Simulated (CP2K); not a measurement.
# C2H7N (dimethylamine) at SVWN5/cc-pVDZ

Aim: the vertical singlet–triplet gap of C2H7N (dimethylamine) at SVWN5/cc-pVDZ, from 2 runs. 

The results are computed with CP2K 2026.2.

2 further runs of the same task are left out: 1 that didn't finish, 1 set aside as unsound or not needed.

**The experiment to reproduce.**

NIST CCCBDB quotes, for the gas: dipole moment 1.03 D.

The results are compared with them further down.

### Step 1. The molecule

C2H7N has 10 atoms, charge 0, and is taken as a singlet. SMILES: `CNC`. The coordinates come from a PBE0-D4/def2-TZVP relaxation.

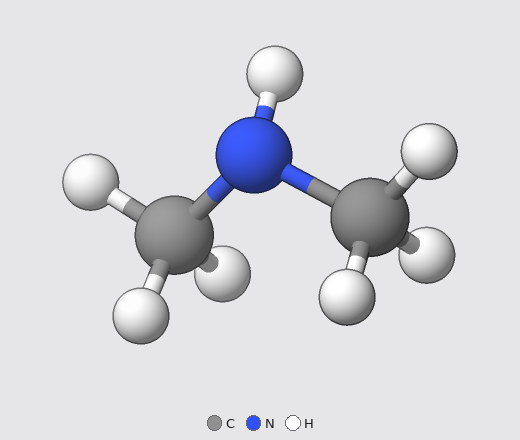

Viewed from a chosen angle; carbon grey, nitrogen blue, hydrogen white.

### Step 2. A single-point energy at SVWN5/cc-pVDZ

Contents of calc.inp:

```
&GLOBAL
  PROJECT_NAME calc
  RUN_TYPE ENERGY
  PRINT_LEVEL MEDIUM
&END

&FORCE_EVAL
  METHOD Quickstep
  &DFT
    BASIS_SET_FILE_NAME ./cc_pvdz.basis
    POTENTIAL_FILE_NAME POTENTIAL
    # Quickstep
    &QS
      METHOD GAPW
      EPS_DEFAULT 1.0E-10
    &END
    &MGRID
      CUTOFF 280
      REL_CUTOFF 50
      NGRIDS 4
    &END
    # isolated system
    &POISSON
      PERIODIC NONE
      POISSON_SOLVER MULTIPOLE
    &END
    # self-consistent field
    &SCF
      SCF_GUESS ATOMIC
      EPS_SCF 1.0E-07
      MAX_SCF 150
      ADDED_MOS 10
      &DIAGONALIZATION
        ALGORITHM STANDARD
      &END
      &MIXING
        METHOD PULAY_MIXING
        ALPHA 0.2
        NBUFFER 4
      &END
    &END
    # functional
    &XC
      &XC_FUNCTIONAL
        &LDA_X
        &END
        &LDA_C_VWN
        &END
      &END
    &END
    # extra output
    &PRINT
      &MOMENTS
        PERIODIC F
        REFERENCE COM
        MAX_MOMENT 1
      &END
      &MO ON
        ENERGIES T
        OCCUPATION_NUMBERS T
        NDIGITS 6
        &EACH
          QS_SCF 0
        &END
        ADD_LAST NUMERIC
      &END
      &LOWDIN ON
      &END
      &HIRSHFELD OFF
      &END
    &END
  &END
  &SUBSYS
    &CELL
      ABC 10.5 9.6 10.1
      PERIODIC NONE
    &END
    &COORD
      SCALED T
      C    0.43254762   0.54241146   0.42571287
      N    0.47033810   0.48181771   0.55059406
      C    0.60421429   0.44749479   0.55514851
      H    0.33217619   0.57191146   0.42915842
      H    0.44359524   0.46510938   0.34693069
      H    0.48857619   0.63489063   0.39699010
      H    0.44850952   0.54757812   0.62545545
      H    0.62445238   0.36510937   0.48330693
      H    0.62912857   0.40772396   0.65306931
      H    0.66782381   0.53578646   0.53214851
    &END
    &KIND C
      BASIS_SET cc-pVDZ
      POTENTIAL ALL
      LEBEDEV_GRID 194
      RADIAL_GRID 100
    &END
    &KIND N
      BASIS_SET cc-pVDZ
      POTENTIAL ALL
      LEBEDEV_GRID 194
      RADIAL_GRID 100
    &END
    &KIND H
      BASIS_SET cc-pVDZ
      POTENTIAL ALL
      LEBEDEV_GRID 194
      RADIAL_GRID 100
    &END
  &END
&END
```

On the command line:

```bash
$ OMP_NUM_THREADS=1 cp2k.psmp calc.inp > calc.out
```

Log:

```text
CP2K| version string:                                       CP2K version 2026.2
[...]
 GLOBAL| Method name                                                        CP2K
[...]
 GLOBAL| Run type                                                         ENERGY
[...]
 DFT| Spin restricted Kohn-Sham (RKS) calculation                            RKS
 DFT| Multiplicity                                                             1
[...]
 DFT| Charge                                                                   0
[...]
 FUNCTIONAL| LDA_X:
[...]
 FUNCTIONAL| LDA_C_VWN:
[...]
 QS| Method:                                                                GAPW
[...]
 QS| Density cutoff [a.u.]:                                                140.0
[...]
 QS| Relative density cutoff [a.u.]:                                        25.0
[...]
                             - Atoms:                                         10
[...]
                             - Spherical basis functions:                     77
[...]
 Number of electrons:                                                         26
[...]
     1 NoMix/Diag. 0.20E+00    0.4     0.96643250      -134.3465594456 -1.34E+02
[...]
    21 Pulay/Diag. 0.20E+00    0.5     0.00000009      -133.9292085281  1.77E-07
  *** SCF run converged in    21 steps ***
[...]
  Overlap energy of the core charge distribution:               0.00000472389699
  Self energy of the core charge distribution:               -115.89838769337275
  Core Hamiltonian energy:                                    -18.41507073746504
  Hartree energy:                                              43.94879838389112
  Exchange-correlation energy:                                 -8.67722698522234
[...]
                     Mulliken Population Analysis
 #  Atom  Element  Kind  Atomic population                           Net charge
       1     C        1          6.107348                             -0.107348
       2     N        2          7.194847                             -0.194847
       3     C        1          6.107336                             -0.107336
       4     H        3          0.941321                              0.058679
       5     H        3          0.935286                              0.064714
       6     H        3          0.969912                              0.030088
       7     H        3          0.897166                              0.102834
       8     H        3          0.935248                              0.064752
       9     H        3          0.941440                              0.058560
      10     H        3          0.970095                              0.029905
 # Total charge                             26.000000                  0.000000
[...]
  Dipole moment [Debye]
    X=  0.2334210E+00 Y=  0.7556422E+00 Z=  0.2021478E+00  Total=      0.8162991
 ENERGY| Total FORCE_EVAL ( QS ) energy [hartree]           -133.929208528085496
[...]
```

Run time: 11 s. Hardware: 1 thread of Arm Neoverse V2, shared host; peak memory 0.72 GiB.

### Step 3. The triplet, same level

Contents of calc.inp:

```
&GLOBAL
    PROJECT_NAME calc
    RUN_TYPE ENERGY
    PRINT_LEVEL MEDIUM
&END GLOBAL

&FORCE_EVAL
    METHOD Quickstep
    &DFT
        BASIS_SET_FILE_NAME ./cc_pvdz.basis
        POTENTIAL_FILE_NAME POTENTIAL
        MULTIPLICITY 3
        UKS T
        &QS
            METHOD GAPW
            EPS_DEFAULT 1.0E-10
        &END QS
        &MGRID
            CUTOFF 280
            REL_CUTOFF 50
            NGRIDS 4
        &END MGRID
        &POISSON
            PERIODIC NONE
            POISSON_SOLVER MULTIPOLE
        &END POISSON
        # self-consistent field
        &SCF
            SCF_GUESS ATOMIC
            EPS_SCF 1.0E-06
            MAX_SCF 40
            &OT
                MINIMIZER CG
                PRECONDITIONER FULL_SINGLE_INVERSE
                LINESEARCH 3PNT
            &END OT
            &OUTER_SCF
                EPS_SCF 1.0E-06
                MAX_SCF 10
            &END OUTER_SCF
        &END SCF
        &XC
            &XC_FUNCTIONAL
                &LDA_X
                &END LDA_X
                &LDA_C_VWN
                &END LDA_C_VWN
            &END XC_FUNCTIONAL
        &END XC
        # extra output
        &PRINT
            &MOMENTS
                PERIODIC F
                REFERENCE COM
                MAX_MOMENT 1
            &END MOMENTS
            &MO_CUBES
                NLUMO 5
                NHOMO -1
                WRITE_CUBE F
            &END MO_CUBES
            &LOWDIN ON
            &END LOWDIN
            &HIRSHFELD OFF
            &END HIRSHFELD
        &END PRINT
    &END DFT
    # atoms, cell and kinds
    &SUBSYS
        &CELL
            ABC 10.5 9.6 10.1
            PERIODIC NONE
        &END CELL
        &COORD
            UNIT bohr
            C     -1.6189284     0.7696855    -1.4150269
            N     -0.8690850    -0.3295682     0.9684846
            C      1.7873030    -0.9522330     1.0554120
            H     -3.6105107     1.3048559    -1.3492645
            H     -1.3997201    -0.6326803    -2.9186820
            H     -0.5072025     2.4473843    -1.9632365
            H     -1.3022103     0.8634159     2.3973066
            H      2.1888698    -2.4468174    -0.3157732
            H      2.2816553    -1.6737304     2.9243512
            H      3.0494510     0.6494989     0.6164287
        &END COORD
        &TOPOLOGY
            &CENTER_COORDINATES
            &END CENTER_COORDINATES
        &END TOPOLOGY
        &KIND C
            BASIS_SET cc-pVDZ
            POTENTIAL ALL
            LEBEDEV_GRID 194
            RADIAL_GRID 100
        &END KIND
        &KIND N
            BASIS_SET cc-pVDZ
            POTENTIAL ALL
            LEBEDEV_GRID 194
            RADIAL_GRID 100
        &END KIND
        &KIND H
            BASIS_SET cc-pVDZ
            POTENTIAL ALL
            LEBEDEV_GRID 194
            RADIAL_GRID 100
        &END KIND
    &END SUBSYS
&END FORCE_EVAL
```

On the command line:

```bash
$ OMP_NUM_THREADS=1 cp2k.psmp -i calc.inp > calc.out 2>&1
```

Log, shortened:

```text
CP2K| version string:                                       CP2K version 2026.2
[...]
 GLOBAL| Method name                                                        CP2K
[...]
 GLOBAL| Run type                                                         ENERGY
[...]
 DFT| Spin unrestricted (spin-polarized) Kohn-Sham calculation               UKS
 DFT| Multiplicity                                                             3
[...]
 DFT| Charge                                                                   0
[...]
 FUNCTIONAL| LDA_X:
[...]
 FUNCTIONAL| LDA_C_VWN:
[...]
 QS| Method:                                                                GAPW
[...]
 QS| Density cutoff [a.u.]:                                                140.0
[...]
 QS| Relative density cutoff [a.u.]:                                        25.0
[...]
                             - Atoms:                                         10
[...]
                             - Spherical basis functions:                     77
[...]
 Number of electrons:                                                         14
[...]
     1 OT CG       0.64E-01    0.7     0.28937482      -113.1081938413 -1.13E+02
[...]
     8 OT CG       0.60E-02    0.8     0.00000084      -133.7111620501 -1.30E-11
  *** SCF run converged in     8 steps ***
[...]
  Overlap energy of the core charge distribution:               0.00000472389937
  Self energy of the core charge distribution:               -115.89838769337275
  Core Hamiltonian energy:                                    -18.51297628419689
  Hartree energy:                                              44.13107706928580
  Exchange-correlation energy:                                 -8.55304114519615
[...]
                     Mulliken Population Analysis
 #  Atom  Element  Kind  Atomic population (alpha,beta) Net charge  Spin moment
       1     C        1         3.020780     3.013851    -0.034631     0.006928
       2     N        2         3.762593     3.064307     0.173100     0.698286
       3     C        1         3.020733     3.013854    -0.034586     0.006879
       4     H        3         0.550548     0.445869     0.003583     0.104680
       5     H        3         0.519971     0.437134     0.042895     0.082837
[...]
  Dipole moment [Debye]
    X=  0.6098554E+00 Y= -0.8721226E+00 Z= -0.1445069E+01  Total=      1.7946436
[...]
 HOMO - LUMO gap [eV] :    2.963185
 ENERGY| Total FORCE_EVAL ( QS ) energy [hartree]           -133.711162050053531
[...]
```

Run time: 4 min. Hardware: 1 thread of Arm Neoverse V2, shared host; peak memory 0.58 GiB.

### Step 4. Summary of results

At SVWN5/cc-pVDZ:

| quantity | value |
| --- | --- |
| singlet: total energy | -133.92921 Eh |
| singlet: dipole moment | 0.82 D |
| singlet: HOMO energy | -4.63 eV |
| singlet: LUMO energy | 0.93 eV |
| singlet: HOMO–LUMO gap | 5.56 eV |
| triplet: total energy | -133.71116 Eh |
| triplet: dipole moment | 1.79 D |
| triplet: HOMO energy (highest over α and β) | -0.14 eV |
| triplet: ⟨S²⟩ | 2.002 |
| vertical energy of the triplet above the singlet | 5.933 eV |

What this shows: At this shape the triplet lies 5.93 eV (572 kJ/mol) above the singlet. At SVWN5/cc-pVDZ: Experiment gives 1.03 D for the dipole moment (NIST CCCBDB), so the computed value is 0.21 D (21 %) too low.
